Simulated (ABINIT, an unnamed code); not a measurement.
# Converging GW for ScHO2 (R-3m) in ABINIT

Wanted: a converged G0W0 gap of ScHO2 (R-3m), or an estimate of the limit.

Calculated with ABINIT 10.8.3; PBEsol and many-body steps on it, plane waves.

## Step 1: Starting point

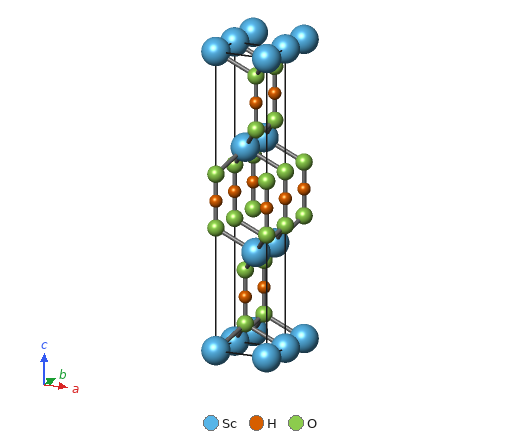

Start, viewed slightly off an axis; scandium blue, hydrogen orange, oxygen green. 1×2×1 cells are drawn. This picture shows the conventional cell, with its axes. Bonds to atoms that aren't drawn are left out. Some periodic images of atoms are drawn too.

The cell and positions are those that the Materials Project relaxed with its own functionals (PBE, PBE+U or r2SCAN), kept fixed.

## Step 2: Empty states on the mesh, 4×4×4 mesh, 142 bands

This step: ABINIT 10.8.3; DFT, PBEsol, plane waves, norm-conserving pseudopotentials.

The sums over transitions need many empty states on a uniform mesh; this step solves for them.

The input, run.abi:

```
acell 3*1.0 Angstrom
rprim 
  1.616589043500 0.933338119408 4.530924155205
  -1.616589043500 0.933338119408 4.530924155205
  0.000000000000 -1.866676238893 4.530924155189
ntypat 3
znucl 21 1 8
natom 4
typat 1 2 3 3
xred 
  0.000000000000 0.000000000000 0.000000000000
  0.500000000000 0.500000000000 0.500000000000
  0.589701000000 0.589701000000 0.589701000000
  0.410299000000 0.410299000000 0.410299000000
pp_dirpath "pseudos"
pseudos "Sc.upf, H.upf, O.upf"
ecut 36
ngkpt 4 4 4
nshiftk 1
shiftk 0 0 0
kptopt 1
chksymbreak 0
irdden 1
istwfk *1
nband 142
prtvol 0
optdriver 6
gwr_task "HDIAGO"
paral_kgb 0
occopt 1
indata_prefix "in"
outdata_prefix "out"
tmpdata_prefix "tmp"
```

Launch:

```
OMP_NUM_THREADS=1 mpirun -n 4 abinit run.abi > log
```

Output:

```text
.Version 10.8.3 of ABINIT. v10.8.2 released Aug 2026.

 Symmetries : space group R-3 m (#166); Bravais hR (rhombohedral)
[... echo of the input left out ...]
== DATASET  1 ==================================================================
-   mpi_nproc: 4, omp_nthreads: 1 (-1 if OMP is not activated)

--- !DatasetInfo
iteration_state: {dtset: 1, }
dimensions: {natom: 4, nkpt: 13, mband: 142, nsppol: 1, nspinor: 1, nspden: 1, mpw: 2864, }
cutoff_energies: {ecut:  36.0, pawecutdg:  -1.0, }
[...]
Indirect band gap semiconductor
 Fundamental gap:     4.075 (eV)
   VBM:     3.067 (eV) at k: [ 5.0000E-01,  5.0000E-01,  5.0000E-01]
   CBM:     7.142 (eV) at k: [ 5.0000E-01,  5.0000E-01,  0.0000E+00]
 Direct gap:         4.632 (eV) at k: [ 2.5000E-01,  2.5000E-01,  0.0000E+00]

== END DATASET(S) ==============================================================
================================================================================

 -outvars: echo values of variables after computation  --------
           etotal      0.0000000000E+00
            nband         142
             nkpt          13
          spgroup         166
 [... the other variables as echoed above ...]

 Calculation completed.
```

The job ended after 2.2 min (4 MPI ranks of Arm Neoverse N1, shared host; peak memory 2 GiB; 8.6 min of CPU time).

Numbers from this step:

* gap: 4.075 eV
* k of the valence top: 0.5, 0.5, 0.5
* k of the conduction bottom: 0.5, 0.5, 0
* least direct gap: 4.632 eV
* k points computed: 13
* lowest point of the top converged band, above the valence top: 109.4652 eV

On this mesh the gap is 4.075 eV.

The density comes from a self-consistent run that is not shown.

## Step 3: Screening, 4×4×4 mesh, 27 bands, screening to 76.2 eV

The RPA dielectric matrix is built and inverted for each q.

This step: RPA screening on PBEsol, plane waves, norm-conserving pseudopotentials.

Changes to run.abi since step 2:

```diff
@@ -22,10 +22,11 @@
 chksymbreak 0
-irdden 1
 istwfk *1
-nband 142
-prtvol 0
-optdriver 6
-gwr_task "HDIAGO"
-paral_kgb 0
 occopt 1
+irdwfk 1
+optdriver 3
+nband 27
+ecuteps 2.8
+inclvkb 2
+awtr 1
+symchi 1
 indata_prefix "in"
```

Output:

```text
.Version 10.8.3 of ABINIT. v10.8.2 released Aug 2026.

 Symmetries : space group R-3 m (#166); Bravais hR (rhombohedral)
[... echo of the input left out ...]
== DATASET  1 ==================================================================
-   mpi_nproc: 4, omp_nthreads: 1 (-1 if OMP is not activated)

--- !DatasetInfo
iteration_state: {dtset: 1, }
dimensions: {natom: 4, nkpt: 13, mband: 27, nsppol: 1, nspinor: 1, nspden: 1, mpw: 2864, }
cutoff_energies: {ecut:  36.0, pawecutdg:  -1.0, }
electrons: {nelect:   2.40000000E+01, charge:   0.00000000E+00, occopt:   1.00000000E+00, tsmear:   1.00000000E-02, }

 SCREENING: Calculation of the susceptibility and dielectric matrices

 Based on a program developped by R.W. Godby, V. Olevano, G. Onida, and L. Reining.
 Incorporated in ABINIT by V. Olevano, G.-M. Rignanese, and M. Torrent.
.Using double precision arithmetic ; gwpc =  8

[... cell and pseudopotentials left out ...]
--------------------------------------------------------------------------------

 ==== K-mesh for the wavefunctions ====
 Number of points in the irreducible wedge :    13
[... list of points left out ...]
 Together with 12 symmetry operations and time-reversal symmetry
 yields    64 points in the full Brillouin Zone.

 ==== Q-mesh for the screening function ====
 Number of points in the irreducible wedge :    13
[... list of points left out ...]
 Together with 12 symmetry operations and time-reversal symmetry
 yields    64 points in the full Brillouin Zone.

 setmesh: FFT mesh size selected  =    32x   32x   32
          total number of points  =        32768

 vcoul_init : cutoff-mode = AUXILIARY_FUNCTION
 q-points for optical limit:   1
     1)      0.000010    0.000020    0.000030

- screening: taking advantage of time-reversal symmetry
- Maximum band index for partially occupied states nbvw = 12
- Remaining bands to be divided among processors   nbcw = 15
- Number of bands treated by each node ~3

 Number of electrons calculated from density =   24.0000; Expected =   24.0000
 average of density, n =  0.086704
 r_s =    1.4016
 omega_plasma =   28.4037 [eV]

 calculating chi0 at frequencies [eV] :
  1    0.000000E+00    0.000000E+00
  2    0.000000E+00    2.840368E+01

--------------------------------------------------------------------------------
  q-point number  1        q = ( 0.000000, 0.000000, 0.000000) [r.l.u.]
--------------------------------------------------------------------------------
[... chi0 elements left out ...]
 For q-point:  0.000010 0.000020 0.000030
  dielectric constant =   3.9468
  dielectric constant without local fields =   4.1678

  Average fulfillment of the sum rule on Im[epsilon] for q-point    1 :     28.15  [%]
[... wings left out ...]
  q-point number  2        q = ( 0.250000, 0.000000, 0.000000) [r.l.u.]
--------------------------------------------------------------------------------
[... chi0 elements left out ...]
  Average fulfillment of the sum rule on Im[epsilon] for q-point    2 :     42.86  [%]

 [... 11 further q-points ...]
```

Run time: 22 s. Hardware: 4 MPI ranks; peak memory 0.78 GiB; 86 s of CPU time.

This step gave:

- ε∞ with local fields, on this mesh, along the program's q direction: 3.947
- the same without local fields: 4.168
- plasma frequency: 28.40 eV
- plane waves in the screening matrix: 61

Local fields lower ε∞ by 5 %.

## Step 4: 27 bands, 76.2 eV

The self-energy is evaluated for the states that the input lists, and the levels follow from it, in one-shot runs by the linearised quasiparticle equation.

This step: G0W0 on PBEsol, plane waves, norm-conserving pseudopotentials.

Changes to run.abi since step 3:

```diff
@@ -25,8 +25,21 @@
 irdwfk 1
-optdriver 3
+optdriver 4
 nband 27
+gwcalctyp 0
+ecutsigx 36
+symsigma 1
+nkptgw 4
+kptgw 
+  0.5000000000 0.5000000000 0.5000000000
+  0.5000000000 0.5000000000 0.0000000000
+  0.2500000000 0.2500000000 0.0000000000
+  0.0000000000 0.0000000000 0.0000000000
+bdgw 
+  11 14
+  11 14
+  11 14
+  10 15
 ecuteps 2.8
-inclvkb 2
-awtr 1
-symchi 1
+irdscr 1
+ppmodel 1
 indata_prefix "in"
```

Output:

```text
.Version 10.8.3 of ABINIT. v10.8.2 released Aug 2026.

 Symmetries : space group R-3 m (#166); Bravais hR (rhombohedral)
[... echo of the input left out ...]
== DATASET  1 ==================================================================
-   mpi_nproc: 4, omp_nthreads: 1 (-1 if OMP is not activated)

--- !DatasetInfo
iteration_state: {dtset: 1, }
dimensions: {natom: 4, nkpt: 13, mband: 27, nsppol: 1, nspinor: 1, nspden: 1, mpw: 2864, }
cutoff_energies: {ecut:  36.0, pawecutdg:  -1.0, }
electrons: {nelect:   2.40000000E+01, charge:   0.00000000E+00, occopt:   1.00000000E+00, tsmear:   1.00000000E-02, }

 SIGMA: Calculation of the GW corrections

 Based on a program developped by R.W. Godby, V. Olevano, G. Onida, and L. Reining.
 Incorporated in ABINIT by V. Olevano, G.-M. Rignanese, and M. Torrent.
.Using double precision arithmetic ; gwpc =  8

[... cell and pseudopotentials left out ...]
--------------------------------------------------------------------------------

 ==== K-mesh for the wavefunctions ====
 Number of points in the irreducible wedge :    13
[... list of points left out ...]
 Together with 12 symmetry operations and time-reversal symmetry
 yields    64 points in the full Brillouin Zone.

 ==== Q-mesh for screening function ====
 Number of points in the irreducible wedge :    13
[... list of points left out ...]
 Together with 12 symmetry operations and time-reversal symmetry
 yields    64 points in the full Brillouin Zone.

 vcoul_init : cutoff-mode = AUXILIARY_FUNCTION
 q-points for optical limit:   1
     1)      0.000010    0.000020    0.000030
 setmesh: FFT mesh size selected  =    50x   50x   50
          total number of points  =       125000

 Number of electrons calculated from density =   24.0000; Expected =   24.0000
 average of density, n =  0.086704
 r_s =    1.4016
 omega_plasma =   28.4037 [eV]

 === KS Band Gaps ===
  >>>> For spin  1
   Minimum direct gap =   4.6318 [eV], located at k-point      :   0.2500  0.2500  0.0000
   Fundamental gap    =   4.0754 [eV], Top of valence bands at :   0.5000  0.5000  0.5000
                                       Bottom of conduction at :   0.5000  0.5000  0.0000
 SIGMA fundamental parameters:
 PLASMON POLE MODEL  1
 number of plane-waves for SigmaX                 2831
 number of plane-waves for SigmaC and W             61
 number of plane-waves for wavefunctions          2831
 number of bands                                    27
 number of independent spin polarizations            1
 number of spinorial components                      1
 number of k-points in IBZ                          13
 number of q-points in IBZ                          13
 number of symmetry operations                      12
 number of k-points in BZ                           64
 number of q-points in BZ                           64
 number of frequencies for dSigma/dE                 9
 frequency step for dSigma/dE [eV]                0.25
 number of omega for Sigma on real axis              0
 max omega for Sigma on real axis  [eV]           0.00
 zcut for avoiding poles [eV]                     0.10

 EPSILON^-1 parameters (SCR file):
 dimension of the eps^-1 matrix on file             61
 dimension of the eps^-1 matrix used                61
 number of plane-waves for wavefunctions          2831
 number of bands                                    27
 number of q-points in IBZ                          13
 number of frequencies                               2
 number of real frequencies                          1
 number of imag frequencies                          1

 matrix elements of self-energy operator (all in [eV])

 Perturbative Calculation

--- !SelfEnergy_ee
iteration_state: {dtset: 1, }
kpoint     : [   0.500,    0.500,    0.500, ]
spin       : 1
KS_gap     :    4.934
QP_gap     :    8.112
Delta_QP_KS:    3.178
data: !SigmaeeData |
     Band     E0 <VxcDFT>   SigX SigC(E0)      Z dSigC/dE  Sig(E)    E-E0       E
       11   3.067 -19.951 -25.357   5.077   0.782  -0.279 -20.208  -0.257   2.809
       12   3.067 -19.951 -25.357   5.077   0.782  -0.279 -20.208  -0.257   2.809
       13   8.001 -17.845  -9.591  -4.618   0.803  -0.245 -14.925   2.920  10.921
       14   8.001 -17.845  -9.591  -4.618   0.803  -0.245 -14.925   2.920  10.921

--- !SelfEnergy_ee
iteration_state: {dtset: 1, }
kpoint     : [   0.500,    0.500,    0.000, ]
spin       : 1
KS_gap     :    4.687
QP_gap     :    7.536
Delta_QP_KS:    2.848
data: !SigmaeeData |
     Band     E0 <VxcDFT>   SigX SigC(E0)      Z dSigC/dE  Sig(E)    E-E0       E
       11   1.905 -18.813 -24.581   5.183   0.780  -0.282 -19.269  -0.456   1.449
       12   2.455 -19.523 -24.644   4.704   0.788  -0.268 -19.851  -0.329   2.126
[...]
--- !SelfEnergy_ee
iteration_state: {dtset: 1, }
kpoint     : [   0.250,    0.250,    0.000, ]
spin       : 1
KS_gap     :    4.632
QP_gap     :    7.484
Delta_QP_KS:    2.853
data: !SigmaeeData |
     Band     E0 <VxcDFT>   SigX SigC(E0)      Z dSigC/dE  Sig(E)    E-E0       E
[...]
--- !SelfEnergy_ee
iteration_state: {dtset: 1, }
kpoint     : [   0.000,    0.000,    0.000, ]
spin       : 1
KS_gap     :    4.782
QP_gap     :    7.385
Delta_QP_KS:    2.603
data: !SigmaeeData |
     Band     E0 <VxcDFT>   SigX SigC(E0)      Z dSigC/dE  Sig(E)    E-E0       E
[...]
13   7.804 -15.155  -8.027  -4.214   0.816  -0.225 -12.776   2.379  10.183
       14   7.972 -17.763  -9.560  -4.583   0.805  -0.243 -14.851   2.913  10.885
       15   7.972 -17.763  -9.560  -4.583   0.805  -0.243 -14.851   2.913  10.885

== END DATASET(S) ==============================================================
================================================================================

 -outvars: echo values of variables after computation  --------
           etotal      0.0000000000E+00
            nband          27
             nkpt          13
          spgroup         166
 [... the other variables as echoed above ...]

 Calculation completed.
```

Run time: 11 s. Hardware: 4 MPI ranks; peak memory 0.89 GiB; 43 s of CPU time.

This step gave:

```
G0W0 gap on the mesh                         : 6.852 eV
starting gap on the mesh                     : 4.075 eV
k of the valence top                         : 0.5, 0.5, 0.5
k of the conduction bottom                   : 0.5, 0.5, 0
Z at the valence top                         : 0.782
Z at the conduction bottom                   : 0.815
least direct G0W0 gap on the computed points : 7.386 eV
```

The gap on the mesh goes from 4.08 eV to 6.85 eV, a correction of +2.78 eV.

## Step 5: Screening, 4×4×4 mesh, 61 bands, screening to 141.5 eV

This step: RPA screening on PBEsol, plane waves, norm-conserving pseudopotentials.

Changes to run.abi since step 4:

```diff
@@ -25,21 +25,8 @@
 irdwfk 1
-optdriver 4
-nband 27
-gwcalctyp 0
-ecutsigx 36
-symsigma 1
-nkptgw 4
-kptgw 
-  0.5000000000 0.5000000000 0.5000000000
-  0.5000000000 0.5000000000 0.0000000000
-  0.2500000000 0.2500000000 0.0000000000
-  0.0000000000 0.0000000000 0.0000000000
-bdgw 
-  11 14
-  11 14
-  11 14
-  10 15
-ecuteps 2.8
-irdscr 1
-ppmodel 1
+optdriver 3
+nband 61
+ecuteps 5.2
+inclvkb 2
+awtr 1
+symchi 1
 indata_prefix "in"
```

Output:

```text
.Version 10.8.3 of ABINIT. v10.8.2 released Aug 2026.

 Symmetries : space group R-3 m (#166); Bravais hR (rhombohedral)
[... echo of the input left out ...]
== DATASET  1 ==================================================================
-   mpi_nproc: 4, omp_nthreads: 1 (-1 if OMP is not activated)

--- !DatasetInfo
iteration_state: {dtset: 1, }
dimensions: {natom: 4, nkpt: 13, mband: 61, nsppol: 1, nspinor: 1, nspden: 1, mpw: 2864, }
cutoff_energies: {ecut:  36.0, pawecutdg:  -1.0, }
electrons: {nelect:   2.40000000E+01, charge:   0.00000000E+00, occopt:   1.00000000E+00, tsmear:   1.00000000E-02, }

 SCREENING: Calculation of the susceptibility and dielectric matrices

 Based on a program developped by R.W. Godby, V. Olevano, G. Onida, and L. Reining.
 Incorporated in ABINIT by V. Olevano, G.-M. Rignanese, and M. Torrent.
.Using double precision arithmetic ; gwpc =  8

[... cell and pseudopotentials left out ...]
--------------------------------------------------------------------------------

 ==== K-mesh for the wavefunctions ====
 Number of points in the irreducible wedge :    13
[... list of points left out ...]
 Together with 12 symmetry operations and time-reversal symmetry
 yields    64 points in the full Brillouin Zone.

 ==== Q-mesh for the screening function ====
 Number of points in the irreducible wedge :    13
[... list of points left out ...]
 Together with 12 symmetry operations and time-reversal symmetry
 yields    64 points in the full Brillouin Zone.

 setmesh: FFT mesh size selected  =    36x   36x   36
          total number of points  =        46656

 vcoul_init : cutoff-mode = AUXILIARY_FUNCTION
 q-points for optical limit:   1
     1)      0.000010    0.000020    0.000030

- screening: taking advantage of time-reversal symmetry
- Maximum band index for partially occupied states nbvw = 12
- Remaining bands to be divided among processors   nbcw = 49
- Number of bands treated by each node ~12

 Number of electrons calculated from density =   24.0000; Expected =   24.0000
 average of density, n =  0.086704
 r_s =    1.4016
 omega_plasma =   28.4037 [eV]

 calculating chi0 at frequencies [eV] :
  1    0.000000E+00    0.000000E+00
  2    0.000000E+00    2.840368E+01

--------------------------------------------------------------------------------
  q-point number  1        q = ( 0.000000, 0.000000, 0.000000) [r.l.u.]
--------------------------------------------------------------------------------
[... chi0 elements left out ...]
 For q-point:  0.000010 0.000020 0.000030
  dielectric constant =   3.9213
  dielectric constant without local fields =   4.2708

  Average fulfillment of the sum rule on Im[epsilon] for q-point    1 :     52.86  [%]
[... wings left out ...]
  q-point number  2        q = ( 0.250000, 0.000000, 0.000000) [r.l.u.]
--------------------------------------------------------------------------------
[... chi0 elements left out ...]
  Average fulfillment of the sum rule on Im[epsilon] for q-point    2 :     64.78  [%]

 [... 11 further q-points ...]
```

Run time: 1.7 min. Hardware: 4 MPI ranks; peak memory 1.3 GiB; 6.8 min of CPU time.

Numbers from this step:

```
ε∞ with local fields, on this mesh, along the program's q direction : 3.921
the same without local fields                                       : 4.271
plasma frequency                                                    : 28.40 eV
plane waves in the screening matrix                                 : 159
```

(Continued in part 2 of 2.)

[Paths, hosts, dates, memory and timing lines, banners, echoed tables and standing remarks are left out of the program output.]

[Logs are printed without paths, hosts, clocks, repeated set-up lines and the standing remarks that a program may print on its own settings, such as how far it seeks lower states.]

[Runs of the session that timed out or met a known fault of the program may be left out.]

[Hosts, paths, dates, database ids (printed as entryN), source tags and the programs' standing remarks are cut or masked in the printed files.]

[G0W0 gaps are taken among the corrected bands and points alone; a level outside them can change the order at an edge.]

[Where the unnamed code stands beside ABINIT at settings called matched, ABINIT's density can come from a denser mesh and the files from another edition; pairs whose starting gaps differed by over 0.03 eV were left out, so agreement reads better than it is.]
